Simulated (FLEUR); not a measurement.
## CrCuO2: which magnetic order is lowest

Aim: find out whether CrCuO2 carries moments, and which collinear order costs least.

Program: FLEUR MaX-R8.1. Level of theory: PBEsol with U = 4.4 eV, J = 0.9 eV on Cr d and U = 6.9 eV, J = 0.9 eV on Cu d; all-electron FLAPW, Dirac cores, scalar-relativistic bands. Results are calculated unless marked as measured.

## (1) The structure

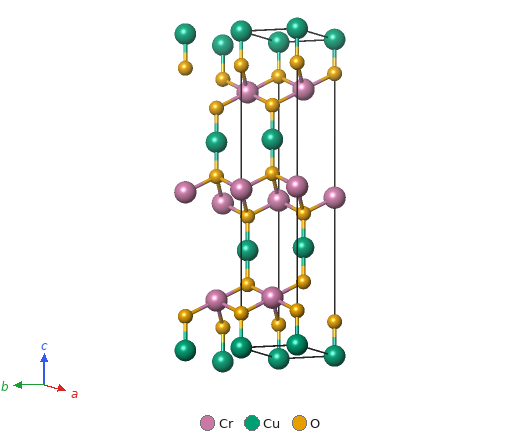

Start, viewed from a free direction; chromium pink, copper teal, oxygen orange. 1×2×1 cells are drawn. This picture shows the conventional cell, with its axes. Some periodic images of atoms are drawn too.

## (2) Order 1, typed as ferro ++

The parallel start is the test of whether parallel moments hold. A Hubbard U acts on the open shell, since semilocal functionals spread its electrons too much.

inpgen writes inp.xml from crystal.txt; cutoffs, mixing, functional, smearing and local orbitals are then set in the file. The k list default-1 (kpts.xml, not shown) is a Γ-centred 8×8×8 mesh; where the ranks do not divide the number of points, some are split in two of half the weight. The seed on Cu dies away in this run, so the pattern is judged on the other seeded atoms.

Contents of inp.xml:

```
<?xml version="1.0" encoding="UTF-8" standalone="no"?>
<fleurInput fleurInputVersion="0.39">
   <comment>
      CrCuO2
   </comment>
   <calculationSetup>
      <cutoffs Kmax="4.4" Gmax="13.2" GmaxXC="13.2" numbands="0"/>
      <scfLoop itmax="130" minDistance="0.0001" maxIterBroyd="15" imix="Anderson" alpha="0.05" precondParam="0.0" spinf="2.0" sdNocoIR="T"/>
      <coreElectrons ctail="T" frcor="F" kcrel="0" coretail_lmax="0"/>
      <xcFunctional name="PBEs" relativisticCorrections="F"/>
      <magnetism jspins="2"/>
      <soc l_soc="F" theta="0.0" phi="0.0" spav="F"/>
      <expertModes spex="0" secvar="F"/>
      <geometryOptimization l_f="F" forcealpha="1.0" forcemix="BFGS" epsdisp="0.00001" epsforce="0.00001"/>
      <ldaU l_linMix="F" mixParam="0.05" spinf="1.0"/>
   </calculationSetup>
   <cell>
      <bzIntegration valenceElectrons="37.0" mode="hist" fermiSmearingEnergy="0.00110248">
         <kPointListSelection listName="default-1"/>
         <xi:include xmlns:xi="http://www.w3.org/2001/XInclude" href="kpts.xml"> </xi:include>
      </bzIntegration>
      <xi:include xmlns:xi="http://www.w3.org/2001/XInclude" href="sym.xml"> </xi:include>
      <bulkLattice scale="1.0">
         <bravaisMatrix>
            <row-1>    2.8094558294428196     1.6220400793972072    10.7714389102200006</row-1>
            <row-2>   -2.8094558294428196     1.6220400793972072    10.7714389102200006</row-2>
            <row-3>    0.0000000000000000    -3.2440801587944144    10.7714389102200006</row-3>
         </bravaisMatrix>
      </bulkLattice>
   </cell>
   <atomSpecies>
      <species name="Chromium (3.000" element="Cr" atomicNumber="24">
         <mtSphere radius="2.44" gridPoints="807" logIncrement="0.015"/>
         <atomicCutoffs lmax="10" lnonsphr="8"/>
         <electronConfig flipSpins="F">
            <coreConfig>(1s1/2) (2s1/2) (2p1/2) (2p3/2)</coreConfig>
            <valenceConfig>(3s1/2) (3p1/2) (3p3/2) (4s1/2) (3d3/2) (3d5/2)</valenceConfig>
            <stateOccupation state="(4s1/2)" spinUp="0.5" spinDown="0.5"/>
            <stateOccupation state="(3d3/2)" spinUp="1.0" spinDown="1.0"/>
            <stateOccupation state="(3d5/2)" spinUp="3.0" spinDown="0.0"/>
         </electronConfig>
         <energyParameters s="4" p="4" d="3" f="4"/>
         <ldaU l="2" U="4.4" J="0.9" l_amf="F"/>
         <lo type="SCLO" l="0" n="3" eDeriv="0"/>
         <lo type="SCLO" l="1" n="3" eDeriv="0"/>
      </species>
      <species name="Copper (Cu1.001" element="Cu" atomicNumber="29">
         <mtSphere radius="2.17" gridPoints="717" logIncrement="0.017"/>
         <atomicCutoffs lmax="8" lnonsphr="6"/>
         <electronConfig flipSpins="F">
            <coreConfig>(1s1/2) (2s1/2) (2p1/2) (2p3/2) (3s1/2) (3p1/2) (3p3/2)</coreConfig>
            <valenceConfig>(4s1/2) (3d3/2) (3d5/2)</valenceConfig>
            <stateOccupation state="(4s1/2)" spinUp="1.0" spinDown="0.0"/>
         </electronConfig>
         <energyParameters s="4" p="4" d="3" f="4"/>
         <ldaU l="2" U="6.9" J="0.9" l_amf="F"/>
      </species>
      <species name="Oxygen (O)" element="O" atomicNumber="8">
         <mtSphere radius="1.23" gridPoints="407" logIncrement="0.026"/>
         <atomicCutoffs lmax="6" lnonsphr="4"/>
         <electronConfig flipSpins="F">
            <coreConfig>(1s1/2)</coreConfig>
            <valenceConfig>(2s1/2) (2p1/2) (2p3/2)</valenceConfig>
            <stateOccupation state="(2p1/2)" spinUp="0.666667" spinDown="0.666667"/>
            <stateOccupation state="(2p3/2)" spinUp="1.333333" spinDown="1.333333"/>
         </electronConfig>
         <energyParameters s="2" p="2" d="3" f="4"/>
      </species>
   </atomSpecies>
   <atomGroups>
      <atomGroup species="Chromium (3.000">
         <relPos label="                   1">1.000/2.000 1.000/2.000 1.000/2.000</relPos>
         <force calculate="T" relaxXYZ="TTT"/>
      </atomGroup>
      <atomGroup species="Copper (Cu1.001">
         <relPos label="                   2">.0000000000 .0000000000 .0000000000</relPos>
         <force calculate="T" relaxXYZ="TTT"/>
      </atomGroup>
      <atomGroup species="Oxygen (O)">
         <relPos label="                   3">.1079200000 .1079200000 .1079200000</relPos>
         <relPos label="                   4">-.1079200000 -.1079200000 -.1079200000</relPos>
         <force calculate="T" relaxXYZ="TTT"/>
      </atomGroup>
   </atomGroups>
   <output dos="F" band="F" slice="F">
      <bandDOS minEnergy="-.5*Htr" maxEnergy="0.5*Htr" sigma="0.015" storeEVData="T"/>
      <plotting iplot="0" polar="F">
         <plot TwoD="T" vec1="  1.0  0.0  0.0" vec2="  0.0  1.0  0.0" vec3="  0.0  0.0  1.0" zero="  0.0  0.0  0.0" file="plot"/>
      </plotting>
      <moessbauerParams electricFieldGradient="F" isomerShift="F" coreHyperfine="F" valenceHyperfine="F"/>
   </output>
</fleurInput>
```

Contents of crystal.txt:

```
CrCuO2
&input film=F cartesian=F /
1.48670000000  0.85834664520  5.70000000000
-1.48670000000  0.85834664520  5.70000000000
0.00000000000  -1.71669329040  5.70000000000
1.8897261246
1.0 1.0 1.0

4
24 0.50000000000  0.50000000000  0.50000000000 : 3.000
29 0.00000000000  0.00000000000  0.00000000000 : 1.001
8 0.10792000000  0.10792000000  0.10792000000
8 0.89208000000  0.89208000000  0.89208000000

&kpt div1=8 div2=8 div3=8 gamma=T /
```

On the command line:

```
> OMP_NUM_THREADS=1 inpgen -f crystal.txt > inpgen.log  # inp.xml is then edited as shown
> OMP_NUM_THREADS=1 mpirun -n 4 fleur_MPI > fleur.log
```

Output:

```text
Welcome to FLEUR        (www.flapw.de)
      MaX-Release 8.1          (www.max-centre.eu)

 ========== k-point set info ==========
 Selected k-point list: default-1
 k-point list type: mesh
 0 x 0 x 0
 Number of k points: 68

 ------------Calculation Setup---------------------------
 Number of MPI-tasks      :            4
 Number of PE/node        :            4
 Number of OMP-threads    :            1
 k-points in parallel     :            4
 pe's per k-point         :            1
 No of k-point loops      :           17
 Eigenvalue solver        :       lapack
 Number of basis functions:          456
 Approximate size of matrices (H+S) per k-point:         0.003 GB
 --------------------------------------------------------
 no density matrix found ... skipping LDA+U
 Reset of history
 Iteration:     1   Distance:      43.60488106 me/bohr^3
 Iteration:     2   Distance:      32.99471747 me/bohr^3
 Iteration:     3   Distance:      28.66282134 me/bohr^3
 Iteration:     4   Distance:      15.80954592 me/bohr^3
 Iteration:     5   Distance:      18.27788977 me/bohr^3
 Iteration:     6   Distance:       4.71247088 me/bohr^3
 Iteration:     7   Distance:       3.62556360 me/bohr^3
 Iteration:     8   Distance:       1.80933007 me/bohr^3
 Iteration:     9   Distance:       1.16634372 me/bohr^3
 Iteration:    10   Distance:       0.73981972 me/bohr^3
 Iteration:    11   Distance:       0.67049729 me/bohr^3
 Iteration:    12   Distance:       0.50697858 me/bohr^3
 Iteration:    13   Distance:       0.28820938 me/bohr^3
 Iteration:    14   Distance:       0.19256351 me/bohr^3
 Iteration:    15   Distance:       0.06454694 me/bohr^3
 Iteration:    16   Distance:       0.03202336 me/bohr^3
 Iteration:    17   Distance:       0.03117739 me/bohr^3
 Iteration:    18   Distance:       0.02260068 me/bohr^3
 Iteration:    19   Distance:       0.00611838 me/bohr^3
 Iteration:    20   Distance:       0.00359714 me/bohr^3
 Iteration:    21   Distance:       0.00232289 me/bohr^3
 Iteration:    22   Distance:       0.00212893 me/bohr^3
 Iteration:    23   Distance:       0.00035909 me/bohr^3
 Iteration:    24   Distance:       0.00010873 me/bohr^3
 Iteration:    25   Distance:       0.00009326 me/bohr^3

 ********************************************************************
 Run finished successfully
 Stop message:
   all done
 ********************************************************************

--- out.xml (last complete iteration) ---
<iteration numberForCurrentRun="   25" overallNumber="   25">
         [... left out ...]
         <bandgap value="2.3395415954" units="eV"/>
         <sumValenceSingleParticleEnergies value="-10.9168089923" units="Htr"/>
         <FermiEnergy value="0.2501572402" units="Htr"/>
         <valenceDensity>
            <mtCharges spin="1">
               <mtCharge atomType="1" total="8.0188189" s="1.1807921" p="3.2630853" d="3.4468827" f="0.0890278"/>
               <mtCharge atomType="2" total="4.9496157" s="0.1763501" p="0.1211651" d="4.6262666" f="0.0180482"/>
               <mtCharge atomType="3" total="1.9045025" s="0.5880195" p="1.3134705" d="0.0026605" f="0.0003011"/>
            </mtCharges>
            <mtCharges spin="2">
               <mtCharge atomType="1" total="5.1579284" s="1.1554671" p="3.2413855" d="0.6361129" f="0.0853213"/>
               <mtCharge atomType="2" total="4.9316314" s="0.1645805" p="0.1161774" d="4.6258726" f="0.0174195"/>
               <mtCharge atomType="3" total="1.9003405" s="0.5891866" p="1.3094505" d="0.0015115" f="0.0001601"/>
            </mtCharges>
            <spinDependentCharge spin="1" total="20.0000000" interstitial="3.2225604" mtSpheres="16.7774396"/>
            <spinDependentCharge spin="2" total="17.0000000" interstitial="3.1097592" mtSpheres="13.8902408"/>
            <totalCharge value="37.0000000000"/>
         </valenceDensity>
         [... left out ...]
         <allElectronCharges>
            <spinDependentCharge spin="1" total="36.0000000" interstitial="3.2268868" mtSpheres="32.7731132"/>
            <spinDependentCharge spin="2" total="33.0000000" interstitial="3.1140775" mtSpheres="29.8859225"/>
            <totalCharge value="68.9999999766"/>
         </allElectronCharges>
         <magneticMomentsInMTSpheres units="muBohr">
            <globalMagMoment atomType="1" vec="0.00000   0.00000   2.86089"/>
            <localMagMoment atomType="1" vec="0.00000   0.00000   2.86089"/>
            <globalMagMoment atomType="2" vec="0.00000   0.00000   0.01798"/>
            <localMagMoment atomType="2" vec="0.00000   0.00000   0.01798"/>
            <globalMagMoment atomType="3" vec="0.00000   0.00000   0.00416"/>
            <localMagMoment atomType="3" vec="0.00000   0.00000   0.00416"/>
         </magneticMomentsInMTSpheres>
         <moessbauerParams unitsHFF="kG" unitsIS="e/bohr^3" unitsEFG="Htr/bohr^2">
         </moessbauerParams>
         <totalEnergy value="    -2853.4133576883" units="Htr">
            <sumOfEigenvalues value="    -1631.0846707730">
               <coreElectrons value="-1620.1678617806"/>
               <valenceElectrons value="-10.9168089923"/>
            </sumOfEigenvalues>
            <densityCoulombPotentialIntegral value="-4352.4313499372"/>
            <densityEffectivePotentialIntegral value="-4523.4458823163"/>
            <chargeDenXCDenIntegral value="-130.6604171682"/>
            <FockExchangeEnergyValence value="0.0000000000"/>
            <FockExchangeEnergyCore value="0.0000000000"/>
            <atomTypeDependentContributions atomType="1">
               <electronNucleiInteractionDifferentMTs value="1251.2852070323"/>
               <MadelungTerm value="-6.8826500014"/>
            </atomTypeDependentContributions>
            <atomTypeDependentContributions atomType="2">
               <electronNucleiInteractionDifferentMTs value="1988.7204932017"/>
               <MadelungTerm value="-11.4344041256"/>
            </atomTypeDependentContributions>
            <atomTypeDependentContributions atomType="3">
               <electronNucleiInteractionDifferentMTs value="167.9039250323"/>
               <MadelungTerm value="-13.8228311087"/>
            </atomTypeDependentContributions>
            <dftUCorrection value="-1.1510334071"/>
            <tkbTimesEntropy value="0.0000000000"/>
            <freeEnergy value="-2853.4133576883"/>
            <extrapolationTo0K value="-2853.4133576883"/>
         </totalEnergy>
         <ldaUDensityMatrix>
            <densityMatrixFor spin="1" atomType="1" uIndex="1" l="2" U="4.40000000" J="0.90000000">
               (+0.71202,+0.00000) (+0.00000,+0.00000) (+0.00000,+0.00000) (+0.00000,-0.31421) (+0.00000,+0.00000)
               (+0.00000,+0.00000) (+0.53720,+0.00000) (+0.00000,+0.00000) (+0.00000,+0.00000) (+0.00000,+0.31421)
               (+0.00000,+0.00000) (+0.00000,+0.00000) (+0.94844,+0.00000) (+0.00000,+0.00000) (+0.00000,+0.00000)
               (+0.00000,+0.31421) (+0.00000,+0.00000) (+0.00000,+0.00000) (+0.53720,+0.00000) (+0.00000,+0.00000)
               (+0.00000,+0.00000) (+0.00000,-0.31421) (+0.00000,+0.00000) (+0.00000,+0.00000) (+0.71202,+0.00000)
            </densityMatrixFor>
            <densityMatrixFor spin="1" atomType="2" uIndex="2" l="2" U="6.90000000" J="0.90000000">
               (+0.93570,+0.00000) (+0.00000,+0.00000) (+0.00000,+0.00000) (+0.00000,+0.00067) (+0.00000,+0.00000)
               (+0.00000,+0.00000) (+0.95137,+0.00000) (+0.00000,+0.00000) (+0.00000,+0.00000) (+0.00000,-0.00067)
               (+0.00000,+0.00000) (+0.00000,+0.00000) (+0.85213,+0.00000) (+0.00000,+0.00000) (+0.00000,+0.00000)
               (+0.00000,-0.00067) (+0.00000,+0.00000) (+0.00000,+0.00000) (+0.95137,+0.00000) (+0.00000,+0.00000)
               (+0.00000,+0.00000) (+0.00000,+0.00067) (+0.00000,+0.00000) (+0.00000,+0.00000) (+0.93570,+0.00000)
            </densityMatrixFor>
            <densityMatrixFor spin="2" atomType="1" uIndex="1" l="2" U="4.40000000" J="0.90000000">
               (+0.13138,+0.00000) (+0.00000,+0.00000) (+0.00000,+0.00000) (+0.00000,+0.09426) (+0.00000,+0.00000)
               (+0.00000,+0.00000) (+0.16542,+0.00000) (+0.00000,+0.00000) (+0.00000,+0.00000) (+0.00000,-0.09426)
               (+0.00000,+0.00000) (+0.00000,+0.00000) (+0.04250,+0.00000) (+0.00000,+0.00000) (+0.00000,+0.00000)
               (+0.00000,-0.09426) (+0.00000,+0.00000) (+0.00000,+0.00000) (+0.16542,+0.00000) (+0.00000,+0.00000)
               (+0.00000,+0.00000) (+0.00000,+0.09426) (+0.00000,+0.00000) (+0.00000,+0.00000) (+0.13138,+0.00000)
            </densityMatrixFor>
            <densityMatrixFor spin="2" atomType="2" uIndex="2" l="2" U="6.90000000" J="0.90000000">
               (+0.93584,+0.00000) (+0.00000,+0.00000) (+0.00000,+0.00000) (+0.00000,+0.00011) (+0.00000,+0.00000)
               (+0.00000,+0.00000) (+0.95232,+0.00000) (+0.00000,+0.00000) (+0.00000,+0.00000) (+0.00000,-0.00011)
               (+0.00000,+0.00000) (+0.00000,+0.00000) (+0.84955,+0.00000) (+0.00000,+0.00000) (+0.00000,+0.00000)
               (+0.00000,-0.00011) (+0.00000,+0.00000) (+0.00000,+0.00000) (+0.95232,+0.00000) (+0.00000,+0.00000)
               (+0.00000,+0.00000) (+0.00000,+0.00011) (+0.00000,+0.00000) (+0.00000,+0.00000) (+0.93584,+0.00000)
            </densityMatrixFor>
         </ldaUDensityMatrix>
         <ldaUDensityMatrixConvergence>
            <distance spin="1" distance="0.000003"/>
            <distance spin="2" distance="0.000003"/>
         </ldaUDensityMatrixConvergence>
         <densityConvergence units="me/bohr^3">
            <chargeDensity spin="1" distance="0.0000623812"/>
            <chargeDensity spin="2" distance="0.0000577524"/>
            <overallChargeDensity distance="0.0000932558"/>
            <spinDensity distance="0.0000758739"/>
         </densityConvergence>
      </iteration>
```

Run time: 48 s. Hardware: 4 MPI ranks of AMD EPYC 9R45, shared host; peak memory 0.35 GiB.

Spin moment in the muffin-tin sphere by atom:

| atom | spin moment in the muffin-tin sphere (μB) |
| --- | --- |
| Cr1 | 2.86 |
| Cu2 | 0.02 |
| O3 | 0.00 |
| O4 | 0.00 |

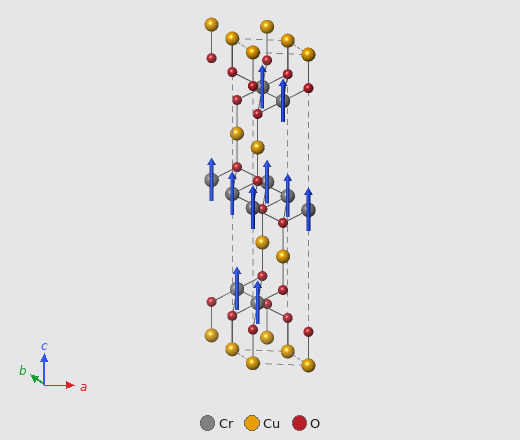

Spin moment in the muffin-tin sphere as arrows, the longest 2.86 μB. Up and down stand for the sign. Arrows give size and sign along the axis of quantisation, drawn up and down the page. 1×2×1 conventional cells are drawn. Some periodic images of atoms are drawn too.

Read from the output:

- free energy: -77645.3330 eV
- program's band gap on this mesh (in a metal only a level spacing): 2.340 eV
- magnetization: 3 μB
- final state: ferromagnetic

After 25 cycles the largest moment stands at 2.86 μB.

(Part 1 of 3 ends here.)

[Logs and program files are shortened in this print: banners, set-up blocks, solver, clock and traceback lines can be left out without a mark of their own.]

[Logs are printed without paths, hosts, clocks, repeated set-up lines and the standing remarks that a program may print on its own settings, such as how far it seeks lower states.]

[Hosts, paths, dates, database ids (printed as entryN), source tags and the programs' standing remarks are cut or masked in the printed files.]

[Where a cell is said to come from a database of computed structures, the database is the Materials Project.]
